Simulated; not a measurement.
## Zr_Sn (0) in a 72-atom cell of SnO2 (P4_2/mnm)

Wanted: the geometry of Zr_Sn at charge 0 in SnO2 (P4_2/mnm), and the states that it brings. We take a cell of 72 host atoms with 1 Sn taken out and 1 Zr put in.

Main program and level: unnamed code; plane-wave PAW DFT, r2SCAN; relaxation and single points of a defect supercell.

**1. The starting structure**

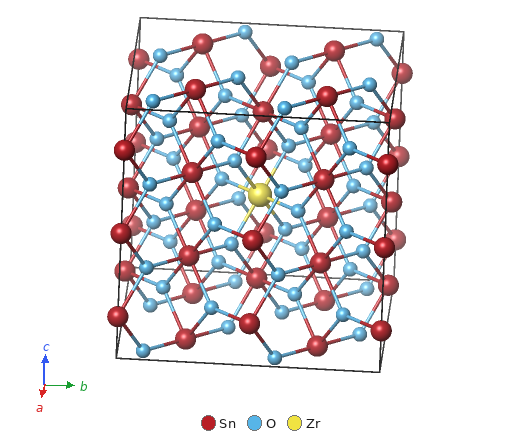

Start, viewed slightly off an axis; tin red, oxygen blue, zirconium yellow. Some periodic images of atoms are drawn too.

The cell holds 72 atoms: 23 Sn, 48 O and 1 Zr. Cell: a = 9.516 Å, b = 9.516 Å, c = 9.602 Å, α = 90.0°, β = 90.0°, γ = 90.0°. It derives from SnO2 (space group P4_2/mnm). Nearest the centre at fractional (0.500, 0.500, 0.667): Zr68 at 0.00 Å, O71 at 2.06 Å, O18 at 2.06 Å, O28 at 2.07 Å, O45 at 2.07 Å, O34 at 2.07 Å, O51 at 2.07 Å, Sn62 at 3.20 Å.

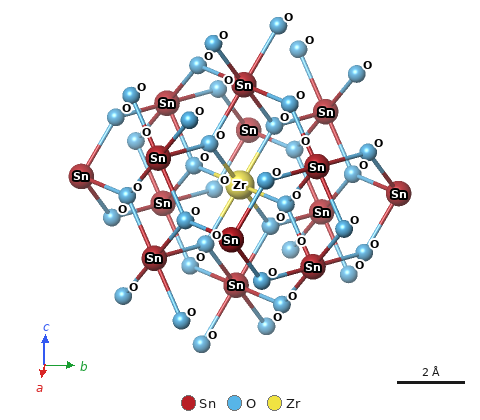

The atoms within 5 Å of the centre.

Coordinates:

```xyz
72
Lattice="9.5155 0.0000 0.0000 0.0000 9.5155 0.0000 0.0000 0.0000 9.6020" Properties=species:S:1:pos:R:3 pbc="T T T"
Sn    2.3789    2.3789    1.6003
Sn    0.0000    0.0000    0.0000
O     0.9233    3.8345    1.6003
O     3.8345    0.9233    1.6003
O     1.4556    1.4556    0.0000
O     3.3022    3.3022    0.0000
Sn    2.3789    2.3789    4.8010
Sn    0.0000    0.0000    3.2007
O     0.9233    3.8345    4.8010
O     3.8345    0.9233    4.8010
O     1.4556    1.4556    3.2007
O     3.3022    3.3022    3.2007
Sn    2.3789    2.3789    8.0017
Sn    0.0000    0.0000    6.4014
O     0.9233    3.8345    8.0017
O     3.8345    0.9233    8.0017
O     1.4556    1.4556    6.4014
O     3.3022    3.3022    6.4014
Sn    2.3789    7.1366    1.6003
Sn    0.0000    4.7578    0.0000
O     0.9233    8.5922    1.6003
O     3.8345    5.6810    1.6003
O     1.4556    6.2134    0.0000
O     3.3022    8.0599    0.0000
Sn    2.3789    7.1366    4.8010
Sn    0.0000    4.7578    3.2007
O     0.9233    8.5922    4.8010
O     3.8345    5.6810    4.8010
O     1.4556    6.2134    3.2007
O     3.3022    8.0599    3.2007
Sn    2.3789    7.1366    8.0017
Sn    0.0000    4.7578    6.4014
O     0.9233    8.5922    8.0017
O     3.8345    5.6810    8.0017
O     1.4556    6.2134    6.4014
O     3.3022    8.0599    6.4014
Sn    7.1366    2.3789    1.6003
Sn    4.7578    0.0000    0.0000
O     5.6810    3.8345    1.6003
O     8.5922    0.9233    1.6003
O     6.2134    1.4556    0.0000
O     8.0599    3.3022    0.0000
Sn    7.1366    2.3789    4.8010
Sn    4.7578    0.0000    3.2007
O     5.6810    3.8345    4.8010
O     8.5922    0.9233    4.8010
O     6.2134    1.4556    3.2007
O     8.0599    3.3022    3.2007
Sn    7.1366    2.3789    8.0017
Sn    4.7578    0.0000    6.4014
O     5.6810    3.8345    8.0017
O     8.5922    0.9233    8.0017
O     6.2134    1.4556    6.4014
O     8.0599    3.3022    6.4014
Sn    7.1366    7.1366    1.6003
Sn    4.7578    4.7578    0.0000
O     5.6810    8.5922    1.6003
O     8.5922    5.6810    1.6003
O     6.2134    6.2134    0.0000
O     8.0599    8.0599    0.0000
Sn    7.1366    7.1366    4.8010
Sn    4.7578    4.7578    3.2007
O     5.6810    8.5922    4.8010
O     8.5922    5.6810    4.8010
O     6.2134    6.2134    3.2007
O     8.0599    8.0599    3.2007
Sn    7.1366    7.1366    8.0017
Zr    4.7578    4.7578    6.4014
O     5.6810    8.5922    8.0017
O     8.5922    5.6810    8.0017
O     6.2134    6.2134    6.4014
O     8.0599    8.0599    6.4014
```

Screening for the image-charge correction: ε∞ = (4.60, 4.60, 4.91), ε0 = (13.48, 13.48, 10.42), from a response run on this crystal (DFPT, PBEsol) at that run's own cell.

The cell's shortest repeat is 9.5 Å.

**2. Relaxation, r2SCAN**

Random displacements of about 0.05 Å break the site symmetry at the start, so that the relaxation can reach a distorted minimum if there is one. Forces are taken at one point at (¼, ¼, ¼).

Contents of q0.relax/input.yaml:

```yaml
crystal:
  lattice:
    - [4.75775154, 0.0, 0.0]
    - [0.0, 4.75775154, 0.0]
    - [0.0, 0.0, 3.20068146]
  atoms:
    - { symbol: Sn, position: [0.5, 0.5, 0.5] }
    - { symbol: Sn, position: [0.0, 0.0, 0.0] }
    - { symbol: O, position: [0.19405723, 0.80594277, 0.5] }
    - { symbol: O, position: [0.80594277, 0.19405723, 0.5] }
    - { symbol: O, position: [0.30594277, 0.30594277, 0.0] }
    - { symbol: O, position: [0.69405723, 0.69405723, 0.0] }
  supercell: [2, 2, 3]
  defects: [{ substitution: { at: 67, symbol: Zr } }]
basis:
  ecutwfc: 500
  xc_grid: 2
hamiltonian:
  xc: r2scan
  pseudopotentials: { kind: paw, paw: { folder: soft_1 } }
kpoints:
  mp_grid: { grid: [1, 1, 1], shift: [0.25, 0.25, 0.25] }
scf:
  occupations: { method: fixed }
  max_iter: 60
output:
  forces: true
  charged_corrections: { epsilon: [4.6, 4.6, 4.91], static_epsilon: [13.48, 13.48, 10.42] }
relax:
  f_tol: 0.02
  max_steps: 80
  random_displacement: { amplitude: 0.05, seed: 8768 }
checkpoint:
  write: "../q0.relax.run"
  compress: false
  write_wavefunctions: true
  write_every: 100000
```

The run is started by

```bash
dft run input.yaml --threads 4 --pin off --max-ram 15073MiB --backend cpu --events-out ev --progress --plain --runs-dir out
```

Numbers of over 12 decimals in the logs are rounded to 6 here.

What it wrote:

```text
[... repeated set-up lines and file paths are left out, and long positions are rounded to six places ...]
Engine: dft, aarch64-unknown-linux-gnu
Pseudopotentials: kind: paw
Pseudopotential: Sn, paw, valence charge 14, recommended cutoff 500 eV (meta_gga), soft_1/Sn.paw
Pseudopotential: O, paw, valence charge 6, recommended cutoff 500 eV (meta_gga), soft_1/O.paw
Pseudopotential: Zr, paw, valence charge 12, recommended cutoff 500 eV (meta_gga), soft_1/Zr.paw
Functional definition: r2SCAN
  parameter k0 = 0.174
  parameter k1 = 0.065
  parameter a1 = 4.9479
  exchange = r2scan_x(k0 = k0, k1 = k1, a1 = a1)
  correlation = r2scan_c
Crystal: 72 atoms, lattice volume = 869.415 Å³
Basis set: ecut = 500 eV, 22119 PW (Γ), exchange–correlation on 144×144×144 points (8 copies of the dense FFT grid, shifted against one another)
Bands: 383, of which v1, the nominal top of the filled ones, is band 311 counted from 1 (310 counted from 0)
Symmetry: 1 space group operations
k-points: 1
Non-local potential: Sn, projectors of the file, l = 0: 2, l = 1: 2, l = 2: 2, l = 3: 1
Non-local potential: O, projectors of the file, l = 0: 2, l = 1: 2, l = 2: 1
Non-local potential: Zr, projectors of the file, l = 0: 3, l = 1: 2, l = 2: 2, l = 3: 1
PAW form: soft (Blöchl's): semilocal exchange-correlation on the pseudo side does not see the compensation charge
PAW frozen core: Sn, regenerated for the run's functional (the file was generated under x = pbe(κ = 0.804, μ = 0.219515), c = pbe(β = 0.066725))
PAW frozen core: O, regenerated for the run's functional (the file was generated under x = pbe(κ = 0.804, μ = 0.219515), c = pbe(β = 0.066725))
PAW frozen core: Zr, regenerated for the run's functional (the file was generated under x = pbe(κ = 0.804, μ = 0.219515), c = pbe(β = 0.066725))
PAW one-centre angular grid: Sn, 590 points (default); XC on 160 Gauss nodes
PAW one-centre angular grid: O, 302 points (default); XC on 160 Gauss nodes
PAW one-centre angular grid: Zr, 590 points (default); XC on 160 Gauss nodes
Initial density: superposition of atomic densities (chi_scale 0.1, normalization cell, long waves kept (reshape's long-wave potential 0.17 eV rms))
Initial wavefunctions: pseudopotential atomic-orbital guess
Functional: x = r2scan, c = r2scan; τ floored in thin density (d = 2e-4 eV/Å³)
SCF iter   1: F=—  HF=-170394.420844 eV  |F-HF|=—  |Δ(HF+E_count)|=         —  Δρ=8.32e-2  dr2=5.16e1  dr2_τ=6.33e0  ethr=3.10e-3  ⟨swp⟩=4.0  Hψ=1223  notcnv=0  defer=70
preconditioner: auto → Resta (q_TF=auto, 2.580 Å⁻¹)  ε∞=3.3  [insulator: Δε(μ)=3.111 eV  Ē_g=20.792 eV  n_scr=250 (ndim 8)  ℏωp=31.4 eV  f_vac=0.000  ε∞_Penn≈3.3]
SCF iter   2: F=—  HF=-170388.894609 eV  |F-HF|=—  |Δ(HF+E_count)|=    5.53e0  Δρ=4.09e-2  dr2=8.60e0  dr2_τ=7.87e-1  ethr=3.10e-3  ⟨swp⟩=2.0  Hψ=615  notcnv=0  defer=64
SCF iter   3: F=—  HF=-170390.316531 eV  |F-HF|=—  |Δ(HF+E_count)|=    1.42e0  Δρ=1.32e-2  dr2=1.25e0  dr2_τ=1.02e-1  ethr=1.38e-3  ⟨swp⟩=2.0  Hψ=848  notcnv=0  defer=69
SCF iter   4: F=—  HF=-170390.413431 eV  |F-HF|=—  |Δ(HF+E_count)|=   9.69e-2  Δρ=3.07e-3  dr2=4.36e-2  dr2_τ=8.80e-3  ethr=2.01e-4  ⟨swp⟩=2.0  Hψ=508  notcnv=0  defer=69
SCF iter   5: F=—  HF=-170390.433192 eV  |F-HF|=—  |Δ(HF+E_count)|=   1.98e-2  Δρ=9.70e-4  dr2=5.43e-3  dr2_τ=7.70e-4  ethr=7.01e-6  ⟨swp⟩=2.0  Hψ=488  notcnv=0  defer=70
SCF iter   6: F=—  HF=-170390.434615 eV  |F-HF|=—  |Δ(HF+E_count)|=   1.42e-3  Δρ=4.12e-4  dr2=1.04e-3  dr2_τ=1.34e-4  ethr=8.72e-7  ⟨swp⟩=2.0  Hψ=554  notcnv=0  defer=70
SCF iter   7: F=—  HF=-170390.434717 eV  |F-HF|=—  |Δ(HF+E_count)|=   1.02e-4  Δρ=1.08e-4  dr2=8.06e-5  dr2_τ=5.74e-6  ethr=1.67e-7  ⟨swp⟩=2.0  Hψ=465  notcnv=0  defer=70
SCF iter   8: F=-170390.434730 eV  HF=-170390.434735 eV  |F-HF|=5.30e-6  |Δ(HF+E_count)|=   1.81e-5  Δρ=3.78e-5  dr2=9.59e-6  dr2_τ=1.12e-6  ethr=1.61e-9  ⟨swp⟩=5.0  Hψ=1252  notcnv=0
SCF 1 converged in 8 iterations: F = -170390.434730 eV  dr2 = 9.59e-6
  greatest PAW one-centre occupation: 1.005 electrons in one spin orbital (limit 2), on the Zr atom at site 67 (counted from 0), in its partial waves of l = 0
relax step   1: F+E_penalty+E_count = -170390.43472954 eV  Δ(F+E_penalty+E_count) = +0.000e0 eV  max|allowed force component| = 2.420e0 eV/Å  Δτ_max = 0.0000 Å  (8 SCF iters, dr2 threshold 1.00e-5 eV, accepted)
[... the SCF cycles and remarks between the steps are left out from here to the last step ...]
relax step   2: F+E_penalty+E_count = -170392.06116041 eV  Δ(F+E_penalty+E_count) = -1.626e0 eV  max|allowed force component| = 8.530e-1 eV/Å  Δτ_max = 0.0863 Å  (7 SCF iters, dr2 threshold 1.00e-4 eV, accepted)
relax step   3: F+E_penalty+E_count = -170392.35344837 eV  Δ(F+E_penalty+E_count) = -2.923e-1 eV  max|allowed force component| = 9.244e-2 eV/Å  Δτ_max = 0.0538 Å  (6 SCF iters, dr2 threshold 4.55e-5 eV, accepted)
relax step   4: F+E_penalty+E_count = -170392.35698763 eV  Δ(F+E_penalty+E_count) = -3.539e-3 eV  max|allowed force component| = 1.506e-2 eV/Å  Δτ_max = 0.0098 Å  (6 SCF iters, dr2 threshold 5.34e-7 eV, accepted)
iter 1 solved again at ethr=4.46e-11 eV; its pass at ethr=3.10e-3 eV (dr2=2.78e-7 eV) is discarded
SCF iter   1: F=—  HF=-170392.356988 eV  |F-HF|=—  |Δ(HF+E_count)|=         —  Δρ=6.63e-6  dr2=2.78e-7  dr2_τ=3.71e-8  ethr=4.46e-11  ⟨swp⟩=1.0  Hψ=957  notcnv=0  defer=67
SCF iter   2: F=-170392.356988 eV  HF=-170392.356988 eV  |F-HF|=2.51e-8  |Δ(HF+E_count)|=   2.03e-8  Δρ=2.57e-6  dr2=4.54e-8  dr2_τ=6.95e-9  ethr=1.61e-11  ⟨swp⟩=3.0  Hψ=1294  notcnv=0
SCF 5 converged in 2 iterations: F = -170392.356988 eV  dr2 = 4.54e-8
relax step   5: F+E_penalty+E_count = -170392.35698774 eV  Δ(F+E_penalty+E_count) = -1.139e-7 eV  max|allowed force component| = 1.504e-2 eV/Å  Δτ_max = 0.0000 Å  (2 SCF iters, accepted)
NSCF: frozen V_eff on 1 k-points
the band table was solved once a step of the walk had ended and its energy, with any forces and stress, was formed, with the checks that follow a solve (1672 applications of the Hamiltonian). They found nothing against the state; [...]
iter 1 solved again at ethr=7.31e-12 eV; its pass at ethr=3.10e-3 eV (dr2=4.55e-8 eV) is discarded
SCF iter   1: F=—  HF=-170392.356988 eV  |F-HF|=—  |Δ(HF+E_count)|=         —  Δρ=2.57e-6  dr2=4.55e-8  dr2_τ=6.98e-9  ethr=7.31e-12  ⟨swp⟩=1.0  Hψ=1065  notcnv=0
SCF iter   2: F=-170392.356988 eV  HF=-170392.356988 eV  |F-HF|=1.05e-8  |Δ(HF+E_count)|=   2.12e-8  Δρ=1.56e-6  dr2=1.78e-8  dr2_τ=8.30e-10  ethr=7.31e-12  ⟨swp⟩=3.0  Hψ=842  notcnv=0
SCF 6 converged in 2 iterations: F = -170392.356988 eV  dr2 = 1.78e-8
NSCF: frozen V_eff on 1 k-points
the band table was solved once a step of the walk had ended and its energy, with any forces and stress, was formed, with the checks that follow a solve (1224 applications of the Hamiltonian). They found nothing against the state; [...]
SCF converged after 2 iterations
Free energy (F): -170392.356988 eV
Harris-Foulkes:  -170392.356988 eV  (|F-HF|=1.05e-8)
Internal energy: -170392.356988 eV  (E = F + TS)
E sigma→0 (E₀):  -170392.356988 eV
Fermi energy:    8.792721 eV
--- Per-component energies (eV) ---
  E_band       = -1977.336102
  E_kinetic    = 12405.768007
  E_local      = -38026.258854  (includes V_loc(G=0)·N_el)
  E_nonlocal   = 5901.334536
  E_hartree    = 17219.717851
  E_xc         = -6191.648375
  E_vxc        = -7032.529143  (∫ρ·V_xc dr)
  E_paw        = -112104.129554  (= ΣΔE_a)
  E_vpaw       = -10105.453193  (= ΣTr[D̂ρ^β])
  E_aug_tail   = 0.014645  (compensation charges beyond the density's cutoff)
  E_vtau       = 440.352228  (kinetic-family band-sum trace: ∫τ·v_τ [+ j·A + Jᵃ·Aᵃ] dr)
  E_ewald      = -49612.369714
  E_core_change = 15.214472  (= ΣΔE_core)
  E_smearing   = -0.000000  (= −TS)
  E_closure    = -0.000000  (closes the sum)
  Σ components = -170392.356988   (vs F -170392.356988, Δ=0.00e0)
--- Forces (eV/Å), atoms counted from 1 ---
  atom   1  Sn     0.01223851    -0.00030843    -0.00576635
  atom   2  Sn     0.00218683    -0.00421836     0.00283579
  [... 15 atoms left out ...]
  atom  18  O     -0.00385564    -0.00179840    -0.00326255
  [... 9 atoms left out ...]
  atom  28  O     -0.00323588    -0.00093577     0.00190173
  [... 5 atoms left out ...]
  atom  34  O     -0.00435911     0.00004169    -0.00310020
  [... 10 atoms left out ...]
  atom  45  O      0.00373726    -0.00248703     0.00205349
  [... 5 atoms left out ...]
  atom  51  O      0.00265806    -0.00134255    -0.00061777
  [... 1 atom left out ...]
  atom  53  O      0.00442295     0.00382719    -0.00313960
  [... 2 atoms left out ...]
  atom  56  Sn     0.00009525     0.00419729     0.00094507
  [... 5 atoms left out ...]
  atom  62  Sn    -0.00080114     0.00371253    -0.00312894
  [... 5 atoms left out ...]
  atom  68  Zr     0.00159238    -0.00058012     0.00179850
  [... 2 atoms left out ...]
  atom  71  O      0.00630754    -0.00137680    -0.00112593
  [... 1 atom left out ...]
  max |Σ_I F_I| component: 6.56e-4 eV/Å
--- Band table (eV) ---
  k-point 0: bands = ["-40.1425", "-17.7913", "-17.6397", "-17.6121", [... 375 left out ...] "20.6959", "20.7222", "20.9230", "20.9501"]
--- Relaxed structure (5 steps of the walk, 5 accepted, 0 SCFs on fresh bases) ---
  F+E_penalty+E_count = -170392.35698774 eV   max|allowed force component| = 1.504e-2 eV/Å
  atoms:
    - { symbol: Sn, position: [0.250259, 0.250764, 0.166592] }
    - { symbol: Sn, position: [-0.000183, 0.000265, 0.000165] }
    [... 15 atoms left out ...]
    - { symbol: O, position: [0.344543, 0.345074, 0.666560] }
    [... 9 atoms left out ...]
    - { symbol: O, position: [0.401831, 0.598461, 0.497154] }
    [... 5 atoms left out ...]
    - { symbol: O, position: [0.401710, 0.598296, 0.835948] }
    [... 10 atoms left out ...]
    - { symbol: O, position: [0.597888, 0.402260, 0.497226] }
    [... 5 atoms left out ...]
    - { symbol: O, position: [0.597760, 0.402109, 0.835830] }
    [... 1 atom left out ...]
    - { symbol: O, position: [0.652390, 0.153806, 0.666565] }
    [... 2 atoms left out ...]
    - { symbol: Sn, position: [0.499821, 0.500208, 0.000962] }
    [... 5 atoms left out ...]
    - { symbol: Sn, position: [0.499822, 0.500259, 0.332130] }
    [... 5 atoms left out ...]
    - { symbol: Zr, position: [0.499719, 0.500360, 0.666539] }
    [... 2 atoms left out ...]
    - { symbol: O, position: [0.654947, 0.655566, 0.666533] }
    [... 1 atom left out ...]
```

Run time: 2.9 min. Hardware: 4 threads of Arm Neoverse V1, shared host; peak memory 2.8 GiB.

Relaxation path:

```
step  energy less that of the first step (eV)  largest force component (eV/Å)
   1                                   0.0000                          2.4196
   2                                  -1.6264                          0.8530
   3                                  -1.9187                          0.0924
   4                                  -1.9223                          0.0151
   5                                  -1.9223                          0.0150
```

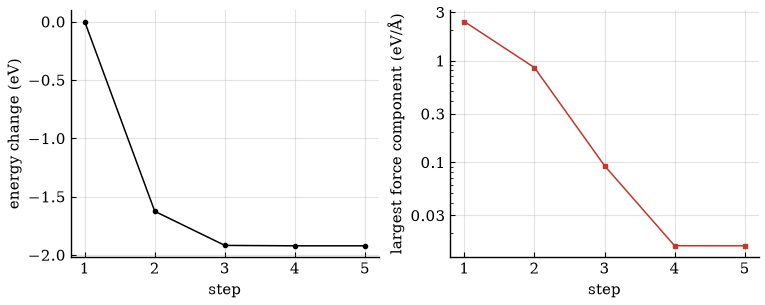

Energy and largest force along the relaxation.

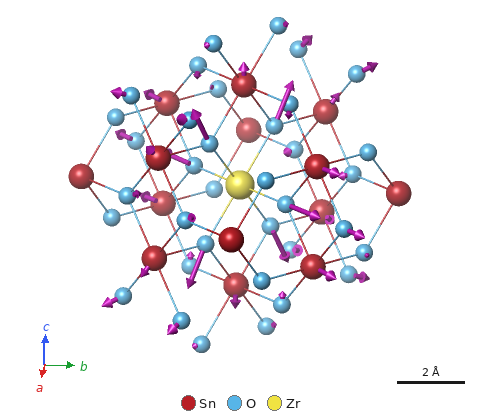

Displacements in the relaxation from the typed sites near the centre, exaggerated, the mean shift taken out; the longest in the cell stands for 0.03 Å.

The atoms that moved most (Å, from the sites as typed, ahead of the random displacement, the mean shift of all atoms taken out):

```
atom      dx      dy      dz  length
 O71   0.021   0.022   0.000   0.030
 O18  -0.022  -0.021   0.000   0.030
 O28  -0.009   0.011  -0.026   0.030
 O34  -0.010   0.010   0.026   0.030
 O45   0.010  -0.009  -0.025   0.029
 O51   0.009  -0.011   0.025   0.029
Sn61   0.013   0.013  -0.001   0.018
Sn13  -0.013  -0.013   0.001   0.018
```

The largest force component ends at 0.0150 eV/Å, within the tolerance of 0.02 eV/Å. The energy fell by 1.92 eV, counted from the randomly displaced start.

Neighbours of Zr68 at the end:

```
atom  distance (Å)
 O71         2.089
 O18         2.089
 O34         2.094
 O28         2.094
 O51         2.094
 O45         2.095
Sn62         3.211
Sn56         3.211
```

(Continued in part 2 of 2.)

[Logs are printed without paths, hosts, clocks, repeated set-up lines and the standing remarks that a program may print on its own settings, such as how far it seeks lower states.]

[Hosts, paths, dates, database ids (printed as entryN), source tags and the programs' standing remarks are cut or masked in the printed files.]

[A defect's name tells the site on which it was built; relaxed atoms can leave that site.]

[For some hosts the program warned that the k-mesh of the response run may be too coarse for force constants and the static dielectric constant; such warnings are not shown here.]
